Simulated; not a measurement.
# Polarisability and absorbance of two-dimensional CuO2, part 2 of 2

Aim: how much light one layer of CuO2 absorbs, and at which energies.

DFT, PBE, plane-wave PAW, default files, scalar-relativistic, independent-particle optical response without local fields.

So far: Starting point; Relaxation.

## (3) Ground state and bands

The self-consistent density comes first; it also tells whether there is a gap, which decides the occupations and the need for a Drude term.

This step: DFT, PBE, plane-wave PAW, default files, scalar-relativistic, ground state.

The cell differs from the one that the last finished run ended in (c 32.075 → 19.070 Å).

File input.yaml:

```yaml
crystal:
  lattice:
    - [2.7930348982, 0.0, 0.0]
    - [0.0, 4.296594874, 0.0]
    - [0.0, 0.0, 19.07]
  atoms:
    - { symbol: Cu, position: [0.0, 0.0, 0.5450151246] }
    - { symbol: Cu, position: [0.5, 0.5, 0.4549848754] }
    - { symbol: O, position: [0.0, 0.5, 0.5215891471] }
    - { symbol: O, position: [0.0, 0.5, 0.3934065913] }
    - { symbol: O, position: [0.5, 0.0, 0.4784108529] }
    - { symbol: O, position: [0.5, 0.0, 0.6065934087] }
kpoints:
  mp_grid: { grid: [9, 6, 1] }
  band_path:
    path:
      - [0.0, 0.0, 0.0]
      - [0.5, 0.0, 0.0]
      - [0.5, 0.5, 0.0]
      - [0.0, 0.5, 0.0]
      - [0.0, 0.0, 0.0]
      - [0.5, 0.5, 0.0]
    npoints: 12
scf:
  occupations: { method: fermi_dirac, width: 0.05 }
  n_extra_bands: 10
hamiltonian:
  xc: pbe
  pseudopotentials: { kind: paw }
output:
  forces: true
  stress: true
  populations: true
  write_bands: true
```

Run with:

```bash
$ dft run input.yaml --threads 4 --pin off --max-ram 8192MiB --backend cpu --events-out ev --progress --plain --runs-dir out
```

Numbers of over 12 decimals in the logs are rounded to 6 here.

Log:

```text
[...]
Crystal: 6 atoms, lattice volume = 228.850 Å³
Basis set: ecut = 420 eV, 4481 PW (Γ), exchange–correlation on 40×60×256 points (8 copies of the dense FFT grid, shifted against one another)
Bands: 41, of which v1, the nominal top of the filled ones, is band 31 counted from 1 (30 counted from 0)
Symmetry: 8 space group operations
[...]
k-points: 20 of 54
[...]
SCF iter   1: F=—  HF=-15510.194172 eV  |F-HF|=—  |Δ(HF+E_count)|=         —  Δρ=5.47e-3  dr2=8.35e-2  ethr=1.77e-3  ⟨swp⟩=8.4  Hψ=3888  notcnv=0  defer=15
[...]
SCF iter  10: F=-15510.189903 eV  HF=-15510.189902 eV  |F-HF|=1.48e-7  |Δ(HF+E_count)|=   5.50e-7  Δρ=2.67e-6  dr2=1.16e-8  ethr=1.61e-10  ⟨swp⟩=16.3  Hψ=4050  notcnv=0
SCF 1 converged in 10 iterations: F = -15510.189903 eV  dr2 = 1.16e-8
[...]
NSCF: frozen V_eff on 61 k-points
SCF converged after 10 iterations
Free energy (F): -15510.189903 eV
[...]
Internal energy: -15510.139522 eV  (E = F + TS)
E sigma→0 (E₀):  -15510.164712 eV
Entropy (-TS):   -0.050380 eV (-8.397 meV/atom)
Fermi energy:    -3.985964 eV
[...]
--- Forces (eV/Å), atoms counted from 1 ---
  atom   1  Cu     0.00000000     0.00000000     0.00247360
  atom   2  Cu     0.00000000     0.00000000    -0.00247360
  atom   3  O      0.00000000     0.00000000     0.00008603
  atom   4  O      0.00000000     0.00000000     0.00073880
  atom   5  O      0.00000000     0.00000000    -0.00008603
  atom   6  O      0.00000000     0.00000000    -0.00073880
  max |Σ_I F_I| component: 0.00e0 eV/Å
--- Stress (GPa, compression-positive) ---
        0.000061       0.000000       0.000000
        0.000000      -0.004615       0.000000
        0.000000       0.000000       0.001401
  P = ⅓ Tr σ = -0.0011 GPa (-0.011 kbar)
--- Band table (eV; the first three rows and the last of 20) ---
  k-point 0: bands = [... 27 lower, -5.2200, -4.9111, -4.5461, -4.5314, -4.0051, -2.4754, -2.3327, 2.5266, ... 6 higher]
  k-point 1: bands = [... 27 lower, -5.1582, -4.6999, -4.5234, -4.1183, -3.9712, -2.4597, -2.3372, 2.8767, ... 6 higher]
  k-point 2: bands = [... 27 lower, -5.2674, -4.6925, -4.5453, -3.8271, -3.6239, -2.4219, -2.3523, 3.8129, ... 6 higher]
  k-point 19: bands = [... 27 lower, -6.4954, -4.3032, -4.3032, -3.5870, -3.5870, -3.0159, -3.0159, 6.3381, ... 6 higher]
--- Löwdin populations: 6 sites ---
  site symbol       q [e]
     0     Cu     17.5622
     1     Cu     17.5622
     2      O      6.6989
     3      O      6.5611
     4      O      6.6989
     5      O      6.5611
  spilling = 0.005737 (of n_electrons = 62.000000)
```

The job ended after 8.2 s (4 threads of Arm Neoverse V1, shared host; peak memory 0.69 GiB; 28 s of CPU time).

The column dr2 measures how far the density is from self-consistency, as an energy; F and HF (Harris–Foulkes) agree once it is small.

This run has no spin polarisation, although Cu can carry a moment.

This step gave:

| Property | Result |
| --- | --- |
| free energy | -15510.1899 eV |
| Fermi energy | -3.986 eV |
| electrons | 62 |
| symmetry operations | 8 |
| gap on the path | 0 eV |

There are states at the Fermi level within the smearing, so the occupations stay smeared and the carriers get a Drude term.

The electronic bands at the labelled points (eV, zero at the Fermi level; # counts the bands kept):

```csv
point,#16,#17,#18,#19,#20,#21,#22,#23
Γ,-1.23,-0.93,-0.56,-0.55,-0.02,1.51,1.65,6.51
X,-1.94,-1.66,-1.66,-0.08,-0.08,1.04,1.04,10.91
S,-2.77,-0.31,-0.31,0.42,0.42,0.99,0.99,10.32
Y,-1.54,-0.64,-0.64,0.37,0.37,1.60,1.60,9.05
Γ,-1.23,-0.93,-0.56,-0.55,-0.02,1.51,1.65,6.51
S,-2.77,-0.31,-0.31,0.42,0.42,0.99,0.99,10.32
```

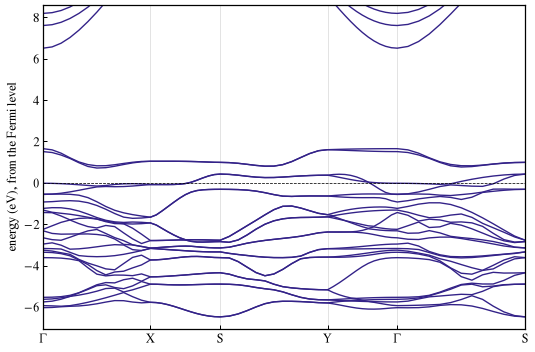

Electronic bands along the path.

## (4) Spectrum

With the density converged, the vertical transitions are summed over the zone.

This step: DFT, PBE, plane-wave PAW, default files, scalar-relativistic, independent-particle optical response without local fields.

input.yaml, the sections that differ from step 3:

```yaml
kpoints:
  mp_grid: { grid: [12, 8, 1] }
scf:
  occupations: { method: fermi_dirac, width: 0.1 }
output:
  optics:
    e_range: [0, 12]
    de: 0.05
    sigma: 0.1
    drude_damping: 0.03
    nscf_kmesh: { grid: [18, 12, 1] }
    bands: { spectra_wanted_up_to: 12 }
# crystal, hamiltonian: as in step 3
```

Log:

```text
[...]
Crystal: 6 atoms, lattice volume = 228.850 Å³
Basis set: ecut = 420 eV, 4481 PW (Γ)
Bands: 38, of which v1, the nominal top of the filled ones, is band 31 counted from 1 (30 counted from 0)
Symmetry: 8 space group operations
[...]
k-points: 35 of 96
[...]
SCF iter   1: F=—  HF=-15510.264707 eV  |F-HF|=—  |Δ(HF+E_count)|=         —  Δρ=6.99e-3  dr2=1.48e-1  ethr=1.77e-3  ⟨swp⟩=8.5  Hψ=6363  notcnv=0
[...]
SCF iter  13: F=-15510.258106 eV  HF=-15510.258106 eV  |F-HF|=9.09e-12  |Δ(HF+E_count)|=  4.18e-11  Δρ=3.47e-8  dr2=1.78e-12  ethr=1.00e-12  ⟨swp⟩=4.3  Hψ=3219  notcnv=0
SCF 1 converged in 13 iterations: F = -15510.258106 eV  dr2 = 1.78e-12
[...]
WARN: output.optics: on 10 of the rows wanted, those up to 12.000 eV, the energy-loss function is not bounded in the bands left out, and is left empty along some axis. In full: what the bands over the 64 summed would add to eps1, eps2 and the energy-loss function is held between a lower and an upper bound (17 Lanczos steps). eps1, eps2 and their loss function (loss_summed_bands) are given on every row as the summed b [...]
SCF converged after 13 iterations
Free energy (F): -15510.258106 eV
[...]
Internal energy: -15510.084525 eV  (E = F + TS)
E sigma→0 (E₀):  -15510.171316 eV
Entropy (-TS):   -0.173581 eV (-28.930 meV/atom)
Fermi energy:    -3.946251 eV
[...]
--- Band table (eV; the first three rows and the last of 35) ---
  k-point 0: bands = [... 27 lower, -5.2119, -4.9039, -4.5456, -4.5280, -4.0028, -2.4675, -2.3257, 2.5304, ... 3 higher]
  k-point 1: bands = [... 27 lower, -5.1478, -4.7084, -4.5224, -4.2850, -3.9845, -2.4585, -2.3281, 2.7297, ... 3 higher]
  k-point 2: bands = [... 27 lower, -5.1890, -4.7031, -4.5245, -3.9104, -3.7959, -2.4347, -2.3360, 3.2902, ... 3 higher]
  k-point 34: bands = [... 27 lower, -6.7478, -4.2999, -4.2999, -3.5473, -3.5473, -2.9872, -2.9872, 6.3453, ... 3 higher]
```

It took 1.9 min on 4 threads; peak memory 1.9 GiB; 6.9 min of CPU time.

Read-outs, printed or worked out from the files:

| Quantity | Value |
| --- | --- |
| strongest absorbance peak | 2.020 eV |
| peak absorbance | 21.28 % |
| bands summed | 64 |
| spectra valid up to | 17.48 eV |
| program's estimate of the k-sum error in Im epsilon | 0.06 % |
| electrons in the f-sum | 17.19 |

The absorbance of the free sheet has structure finer than the step of the table below, so its rows give means over 0.5 eV, whole bins alone (the curve runs from 0.3 to 12 eV). Peaks (eV: height): E ∥ x 0.75: 6.24, 1.55: 19.6, 2.00: 21.1, 2.75: 16.0, 10.70: 5.75; E ∥ y 0.70: 14.7, 2.00: 6.18, 11.05: 4.54.

Absorbance of the free sheet against photon energy; means over each step:

```csv
photon energy (eV),E ∥ x (%),E ∥ y (%)
1.0,2.73,5.44
1.5,11.8,2.29
2.0,16.9,4.34
2.5,10.5,1.52
3.0,10.9,1.19
3.5,5.93,0.799
4.0,4.69,0.738
4.5,1.55,0.862
5.0,1.11,0.579
5.5,1.06,0.568
6.0,2.06,0.642
6.5,1.91,0.216
7.0,1.09,1.40
7.5,0.367,1.70
8.0,2.11,1.75
8.5,2.06,1.88
9.0,1.81,1.92
9.5,2.04,2.43
10.0,2.52,2.51
10.5,4.30,3.46
11.0,3.98,4.40
11.5,2.84,4.14
```

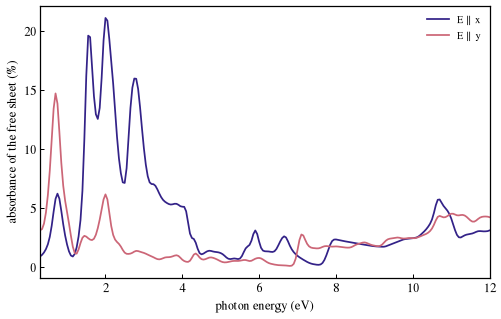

Absorbance of the free sheet against photon energy.

The Im polarisability per area has structure finer than the step of the table below, so its rows give means over 1 eV, whole bins alone (the curve runs from 0.3 to 12 eV). Peaks (eV: height): E ∥ x 0.8: 14.0, 1.6: 25.2, 2.0: 21.4, 2.8: 11.0; E ∥ y 0.7: 39.1.

The Im polarisability per area by photon energy; means over each step:

```
photon energy (eV)  E ∥ x (Å)  E ∥ y (Å)
                 1       7.19       14.0
                 2       14.9       2.72
                 3       6.17      0.585
                 4       1.77      0.331
                 5      0.343      0.196
                 6      0.466      0.143
                 7      0.286      0.260
                 8      0.335      0.347
                 9      0.333      0.366
                10      0.427      0.421
                11      0.598      0.638
```

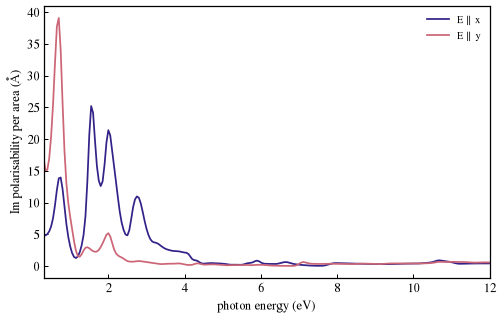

Im polarisability per area, plotted against photon energy.

Table of Re polarisability per area by photon energy:

| photon energy (eV) | E ∥ x (Å) | E ∥ y (Å) |
| --- | --- | --- |
| 1 | 4.40 | -19.5 |
| 2 | 1.23 | -3.96 |
| 3 | -7.06 | -2.02 |
| 4 | -3.40 | -0.947 |
| 5 | -1.65 | -0.426 |
| 6 | -1.07 | -0.0634 |
| 7 | -0.649 | 0.656 |
| 8 | -0.0294 | 0.239 |
| 9 | 0.00835 | 0.305 |
| 10 | 0.251 | 0.395 |
| 11 | -0.0869 | 0.362 |
| 12 | 0.456 | 0.262 |

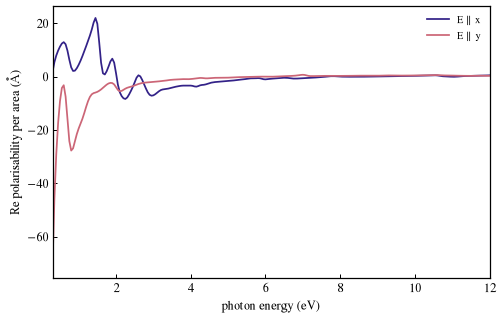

Re polarisability per area against photon energy.

## (5) What came out

| Item | Value |
| --- | --- |
| gap on the path | 0 eV |
| strongest absorbance peak | 2.02 eV |
| peak absorbance | 21.3 % |

In words: At this level (PBE, independent particles) the CuO2 sheet is metallic or nearly so and absorbs 13.3 % of green light at normal incidence (E ∥ x). In the base run the highest peak of the absorbance, the carriers’ rise at the lowest energies apart, is 21.3 % of normally incident light, at 2.02 eV (E ∥ x, up to 12 eV). The carriers' damping of 0.03 eV is typed, not computed; it shapes the response at the lowest energies. The run has no spin polarisation; magnetic order or correlation, untested here, could change the spectrum. In the base run the cell is 19.1 Å high, and the in-plane polarisability is (ε − 1) times that height over 4π; a run in another cell uses its own height. The Fermi-Dirac width of 0.1 eV acts as an electron temperature of 1200 K in the carriers' term.

[Logs are printed without paths, hosts, clocks, repeated set-up lines and the standing remarks that a program may print on its own settings, such as how far it seeks lower states.]

[Hosts, paths, dates, database ids (printed as entryN), source tags and the programs' standing remarks are cut or masked in the printed files.]
